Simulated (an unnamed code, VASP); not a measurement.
**C (Diamond): VASP beside the unnamed code**

One calculation is typed for both programs; each brings its own data sets and cutoff. How far apart do they land?

Main program and level: unnamed code; plane waves, with VASP 6.6.1 beside it; zone-centre phonons at PBEsol and relaxation of cell and atoms at PBEsol with D3(BJ).

### Step 1. The starting structure

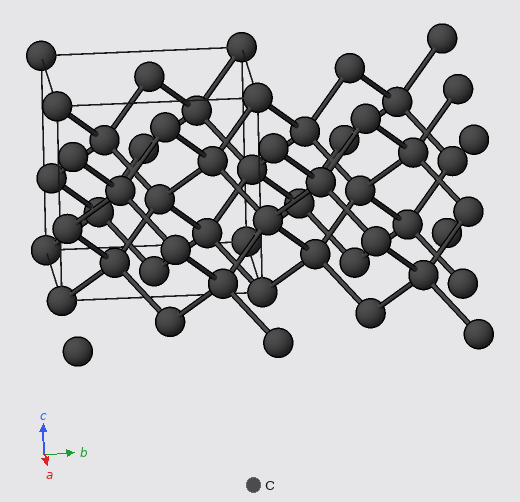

The starting structure, seen slightly off an axis (carbon dark grey). 2×2×1 cells are drawn. This picture shows the conventional cell, with its axes. Bonds to atoms that aren't drawn are left out. Some periodic images of atoms are drawn too.

### Step 2. The unnamed code: zone-centre phonons, PBEsol

The unnamed code runs on its default PAW (the set named soft_2) files.

Second derivatives magnify differences that forces hide, and they need a tight electronic threshold.

The input, input.yaml:

```yaml
crystal:
  lattice:
    - [0.0, 1.7783247122, 1.7783247122]
    - [1.7783247122, 0.0, 1.7783247122]
    - [1.7783247122, 1.7783247122, 0.0]
  atoms:
    - { symbol: C, position: [0.75, 0.75, 0.75] }
    - { symbol: C, position: [0.5, 0.5, 0.5] }
hamiltonian:
  xc: pbesol
  pseudopotentials: { kind: paw }
kpoints:
  mp_grid: { grid: [14, 14, 14] }
scf:
  occupations: { method: fixed }
phonons:
  method: dfpt
  qpoints: [[0, 0, 0]]
  dielectric: true
  rigid_motions: translations
```

On the command line:

```console
dft run input.yaml --threads 4 --pin off --max-ram 9216MiB --backend cpu --events-out ev --progress --plain --runs-dir out
```

Numbers of over 12 decimals in the logs are rounded to 6 here.

The log of the run:

```text
Engine: dft, x86_64-unknown-linux-gnu
Pseudopotentials: kind: paw
Pseudopotential: C, paw, valence charge 4, recommended cutoff 420 eV (normal), C.paw
Functional definition: PBEsol
  exchange = pbesol_x
  correlation = pbesol_c
Crystal: 2 atoms, lattice volume = 11.248 Å³
Basis set: ecut = 420 eV, 229 PW (Γ), exchange–correlation on 40×40×40 points (8 copies of the dense FFT grid, shifted against one another)
Bands: 8, of which v1, the nominal top of the filled ones, is band 4 counted from 1 (3 counted from 0)
Symmetry: 48 space group operations
k-points: 428 of 2744 (irreducible under 4 space group operations, time reversal used)
Non-local potential: C, projectors of the file, l = 0: 2, l = 1: 2, l = 2: 1
PAW form: soft (Blöchl's): semilocal exchange-correlation on the pseudo side does not see the compensation charge
PAW frozen core: C, regenerated for the run's functional, and the local potential with it (the file was generated under x = pbe(κ = 0.804, μ = 0.219515), c = pbe(β = 0.066725))
PAW one-centre angular grid: C, 110 points (default); XC on 64 Gauss nodes
Initial density: superposition of atomic densities (neutral atoms: chi_scale 0, normalization atom), corrected by the library's trained network
Initial wavefunctions: pseudopotential atomic-orbital guess
Functional: x = pbesol(κ = 0.804, μ = 0.123457), c = pbesol(β = 0.046)
SCF iter   1: F=—  HF=-493.336753 eV  |F-HF|=—  |Δ(HF+E_count)|=         —  Δρ=5.58e-3  dr2=2.85e-3  ethr=1.77e-3  ⟨swp⟩=3.9  Hψ=20154  notcnv=0  defer=727
preconditioner: auto → none  [insulator: Δε(μ)=4.004 eV  Ē_g=19.705 eV  n_scr=0 (ndim 8)  ℏωp=31.3 eV  f_vac=0.000  ε∞_Penn≈3.5]
SCF iter   2: F=—  HF=-493.335948 eV  |F-HF|=—  |Δ(HF+E_count)|=   8.05e-4  Δρ=2.03e-3  dr2=3.54e-4  ethr=3.56e-5  ⟨swp⟩=2.0  Hψ=7714  notcnv=0  defer=844
SCF iter   3: F=—  HF=-493.335892 eV  |F-HF|=—  |Δ(HF+E_count)|=   5.65e-5  Δρ=2.48e-4  dr2=2.43e-6  ethr=4.42e-6  ⟨swp⟩=3.0  Hψ=5999  notcnv=0  defer=849
SCF iter   4: F=—  HF=-493.335894 eV  |F-HF|=—  |Δ(HF+E_count)|=   1.82e-6  Δρ=2.25e-5  dr2=3.54e-8  ethr=3.03e-8  ⟨swp⟩=2.0  Hψ=5021  notcnv=0
SCF iter   5: F=—  HF=-493.335893 eV  |F-HF|=—  |Δ(HF+E_count)|=   3.00e-7  Δρ=1.85e-6  dr2=1.05e-10  ethr=4.42e-10  ⟨swp⟩=2.3  Hψ=5241  notcnv=0
SCF iter   6: F=-493.335893 eV  HF=-493.335893 eV  |F-HF|=5.68e-14  |Δ(HF+E_count)|=  9.57e-11  Δρ=4.18e-8  dr2=4.41e-14  ethr=1.25e-12  ⟨swp⟩=5.4  Hψ=13542  notcnv=0
SCF 1 converged in 6 iterations: F = -493.335893 eV  dr2 = 4.41e-14
  greatest PAW one-centre occupation: 0.643 electrons in one spin orbital (limit 2), on the C atom at site 1 (counted from 0), in its partial waves of l = 0
NSCF: frozen V_eff on 2 k-points
DFPT response loops at Γ: preconditioner auto → none (the input reference at scf.mixing.eps_inf says where Resta's filter doesn't serve); β = 0.50; Broyden in place of MSR1
── the response to a field inside a basis, on 14×14×14 k-points: an SCF that follows is theirs, and a resumed run solves both again ──
Bands: 5, of which v1, the nominal top of the filled ones, is band 4 counted from 1 (3 counted from 0)
k-points: 280 of 2744 (irreducible under 12 space group operations)
Initial density: handed on by an earlier stage of this run
Initial wavefunctions: pseudopotential atomic-orbital guess (no wavefunctions were taken with the density)
Eigensolver: Dense (280 Hₖ)
SCF iter   1: F=—  HF=-493.340131 eV  |F-HF|=—  |Δ(HF+E_count)|=         —  Δρ=7.42e-4  dr2=9.02e-6  ethr=1.00e-1
preconditioner: auto → none  [insulator: Δε(μ)=4.201 eV  Ē_g=16.000 eV  n_scr=0 (ndim 8)  ℏωp=31.3 eV  f_vac=0.000  ε∞_Penn≈4.8]
SCF iter   2: F=—  HF=-493.340136 eV  |F-HF|=—  |Δ(HF+E_count)|=   5.15e-6  Δρ=3.66e-4  dr2=2.01e-6  ethr=1.13e-7
SCF iter   3: F=-493.340138 eV  HF=-493.340138 eV  |F-HF|=8.09e-9  |Δ(HF+E_count)|=   2.11e-6  Δρ=1.91e-5  dr2=5.82e-9  ethr=2.51e-8
SCF 1 converged in 3 iterations: F = -493.340138 eV  dr2 = 5.82e-9
DFPT response loops at Γ: mixed as the last ones told, above
SCF converged after 6 iterations
Free energy (F): -493.335893 eV
Harris-Foulkes:  -493.335893 eV  (|F-HF|=5.68e-14)
Internal energy: -493.335893 eV  (E = F + TS)
E sigma→0 (E₀):  -493.335893 eV
Fermi energy:    13.443468 eV
--- Per-component energies (eV) ---
  E_band       = 35.090186
  E_kinetic    = 184.507047
  E_local      = -121.022065  (includes V_loc(G=0)·N_el)
  E_nonlocal   = 53.480021
  E_hartree    = 26.190579
  E_xc         = -96.874659
  E_vxc        = -120.636797  (∫ρ·V_xc dr)
  E_paw        = -190.710470  (= ΣΔE_a)
  E_vpaw       = -13.619198  (= ΣTr[D̂ρ^β])
  E_aug_tail   = 0.000018  (compensation charges beyond the density's cutoff)
  E_ewald      = -348.948565
  E_core_change = 0.042201  (= ΣΔE_core)
  E_smearing   = -0.000000  (= −TS)
  E_closure    = -0.000000  (closes the sum)
  Σ components = -493.335893   (vs F -493.335893, Δ=0.00e0)
--- Band table (eV; the first three rows and the last of 428) ---
  k-point 0: bands = ["-8.1925", "13.4435", "13.4435", "13.4435", "19.0072", "19.0072", "19.0072", "26.9493"]
  k-point 1: bands = ["-8.0500", "12.4954", "13.1955", "13.1955", "19.3309", "19.3309", "19.5753", "27.0595"]
  k-point 2: bands = ["-7.6238", "10.4290", "12.6202", "12.6202", "20.0862", "20.0862", "20.5543", "27.3804"]
  k-point 427: bands = ["0.5697", "1.9984", "4.5406", "5.9096", "23.1074", "24.1270", "26.1158", "26.4254"]
--- Phonons (Γ-DFPT): 1 representative perturbation + reference, on 428 of 2744 k-points (Σ response iterations 3) ---
  k mesh reduced under 4 symmetry operations, with k and −k counted as one. Each operation leaves every solved perturbation unchanged. A smaller set is not considered because the run solves the response to a homogeneous field
  ASR residual: 1.576e-7 → 0.000e0 eV/Å²; symmetrization residual: 6.916e-14 eV/Å²
  ASR residual per site (eV/Å²): 1.58e-7 1.58e-7
  Γ frequencies (cm⁻¹): 0.00 0.00 0.00 1303.09 1303.09 1303.09
  ε∞ (high-frequency dielectric tensor):
        5.872097    -0.000000     0.000000
       -0.000000     5.872097    -0.000000
        0.000000    -0.000000     5.872097
  ε⁰ (static dielectric tensor: ions relaxed, cell fixed):
        5.872097    -0.000000     0.000000
       -0.000000     5.872097    -0.000000
        0.000000    -0.000000     5.872097
  ε⁰ − ε∞ (ionic part):
        0.000000    -0.000000     0.000000
       -0.000000     0.000000    -0.000000
        0.000000    -0.000000     0.000000
  softest optical mode at Γ: 1303.09 cm⁻¹; the repairs (sum rule, projections) moved no ω² at Γ by more than (0.06 cm⁻¹)²
  Born effective charges Z* (e; rows j = field, columns β = displacement):
    site 0:
        -0.00000   -0.00000   -0.00000
         0.00000   -0.00000    0.00000
        -0.00000    0.00000   -0.00000
    site 1:
         0.00000    0.00000    0.00000
        -0.00000    0.00000   -0.00000
         0.00000   -0.00000    0.00000
  Z* charge neutrality: 5.568e-4 e pre-enforcement
  solved inside a basis spanned on kpoints, on 14×14×14 k-points, its susceptibility summed on 20×20×20: ε∞ is read to err by 1.6e-2, Z* by 4.4e-3 e (field_mesh: kpoints solves on kpoints)
  optical modes at Γ without the LO–TO term, one row a degenerate level:
      ω (cm⁻¹)  modes    IR ((D/Å)²/amu)
       1303.09      3             0.0000
  optical modes at Γ + LO–TO along q̂ = [1.0000, 0.0000, 0.0000]:
      ω (cm⁻¹)  modes    IR ((D/Å)²/amu)
       1303.09      3             0.0000
  optical modes at Γ + LO–TO along q̂ = [0.0000, 1.0000, 0.0000]:
      ω (cm⁻¹)  modes    IR ((D/Å)²/amu)
       1303.09      3             0.0000
  optical modes at Γ + LO–TO along q̂ = [0.0000, 0.0000, 1.0000]:
      ω (cm⁻¹)  modes    IR ((D/Å)²/amu)
       1303.09      3             0.0000
--- Phonons (arbitrary-q DFPT): 1 explicit q-point ---
  q = [0, 0, 0] (of the zone-centre solve; hermiticity 1.14e-15, symmetrization 1.53e-15): 0.00 0.00 0.00 1303.09 1303.09 1303.09
  sum rule: each row above includes the acoustic sum rule's correction from the zone centre's row sums; it moved no ω² by more than (0.06 cm⁻¹)²
```

It took 7.1 s on 4 threads of Intel Xeon Platinum 8488C (Sapphire Rapids), shared host; peak memory 0.61 GiB; 26 s of CPU time.

Reading the cycles: dr2 is the Hartree energy of the density residual (eV), the measure of convergence; HF is the Harris–Foulkes estimate of the energy, which meets the free energy F at convergence.

[end of part 1 of 3]

[Lines on the potential files, build, host, timing and source positions are cut from VASP's logs without a mark.]

[Logs are printed without paths, hosts, clocks, repeated set-up lines and the standing remarks that a program may print on its own settings, such as how far it seeks lower states.]

[Hosts, paths, dates, database ids (printed as entryN), source tags and the programs' standing remarks are cut or masked in the printed files.]
